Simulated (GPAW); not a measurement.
Consider BeNi (Pm-3m).

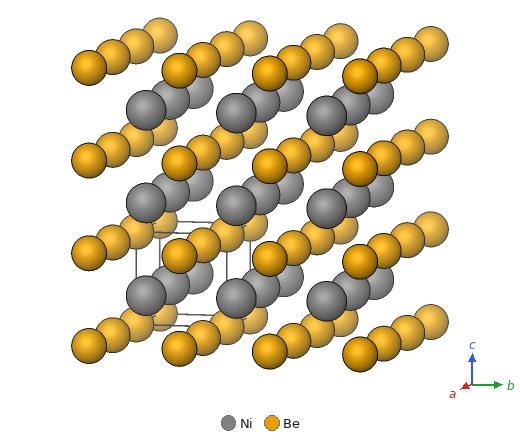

The structure (nickel grey, beryllium orange). 3×3×3 cells are drawn. Some periodic images of atoms are drawn too.

```xyz
2
Lattice="2.5870 0.0000 0.0000 0.0000 2.5870 0.0000 0.0000 0.0000 2.5870" Properties=species:S:1:pos:R:3 pbc="T T T"
Ni    1.2935    1.2935    1.2935
Be    0.0000    0.0000    0.0000
```

Absorber: atom 2, with 8 Ni at 2.24 Å and 6 Be at 2.59 Å (cube and octahedron, as in bcc, site symmetry m-3m). Method: GPAW, LDA, excited-electron core hole (neutral cell), 32-atom cell with 7.3 Å between holes, 4×4×4 k points, dipole transitions, Gaussian full width 0.9 eV up to 4 eV, rising linearly to 3.5 eV at 25 eV.

Question: Predict the near-edge structure at the Be K edge.

Main maxima up to 24 eV above the zero (height): 0.6 eV (0.85), 2.2 eV (0.92), 3.9 eV (0.78), 5.8 eV (2.86) and 18.4 eV (0.87). A K edge sees empty p states on the absorber. The total-energy difference is 109.30 eV. The tabulated edge of the element is 111.5 eV. The functional leaves an error in such absolute values: in the free atom LDA prices this hole 1.6 eV below PBE (computed apart), and PBE is itself good to a few eV.

The Be K spectrum (energy from the lowest empty level; intensity scaled to a mean of 1 over the first 20 eV):

| E (eV) | intensity |
| --- | --- |
| -2.0 | 0.00 |
| -0.5 | 0.10 |
| 1.0 | 0.74 |
| 2.5 | 0.82 |
| 4.0 | 0.76 |
| 5.5 | 2.58 |
| 7.0 | 1.72 |
| 8.5 | 1.46 |
| 10.0 | 1.42 |
| 11.5 | 0.65 |
| 13.0 | 0.32 |
| 14.5 | 0.53 |
| 16.0 | 0.61 |
| 17.5 | 0.83 |
| 19.0 | 0.86 |
| 20.5 | 0.73 |
| 22.0 | 0.57 |
| 23.5 | 0.53 |
| 25.0 | 0.53 |
| 26.5 | 0.53 |
| 28.0 | 0.55 |
| 29.5 | 0.61 |
| 31.0 | 0.68 |

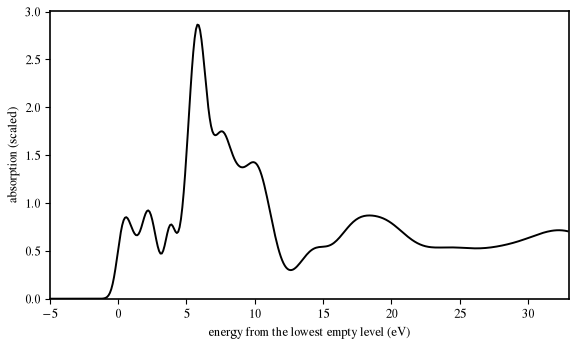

The Be K edge.

The hole lies in one spin channel, while the script sums the empty states of both and takes the lower zero; where the two channels are split, this blurs and shifts the curve. The starting moments shrank to 0.00 μB or less, so this is hardly a magnetic state. The mesh is coarse (0.30 Å⁻¹ between points), so small maxima may be mesh ripples. The structure is a computed Materials Project entry and may be a hypothetical form.

Measured cost of the runs behind these results (GPAW, LDA, spin-polarised, BeNi, cutoff 430 eV), all on 4 MPI ranks of Arm Neoverse V2, shared host:

| run | atoms | k-mesh | spectrum's k-mesh | empty bands | core hole | wall time |
| --- | --- | --- | --- | --- | --- | --- |
| SCF | 2 | 9×9×9 | – | – | – | 6.8 s |
| core-level spectrum | 32 | 3×3×3 | 4×4×4 | 247 | XCH | 12 min |

[Banner, clock and machine lines of the logs are left out without a mark of their own.]

[Logs are printed without paths, hosts, clocks, repeated set-up lines and the standing remarks that a program may print on its own settings, such as how far it seeks lower states.]

[Hosts, paths, dates, database ids (printed as entryN), source tags and the programs' standing remarks are cut or masked in the printed files.]

[Lists of maxima count a maximum above −3 eV only where it reaches 4 % of the highest in the window and stands out from its surroundings by 2 % of it (1.5 % where it reaches 55 %); shoulders and weaker maxima are passed over, and of the rest the first, up to two pre-edge ones and the few strongest are named.]
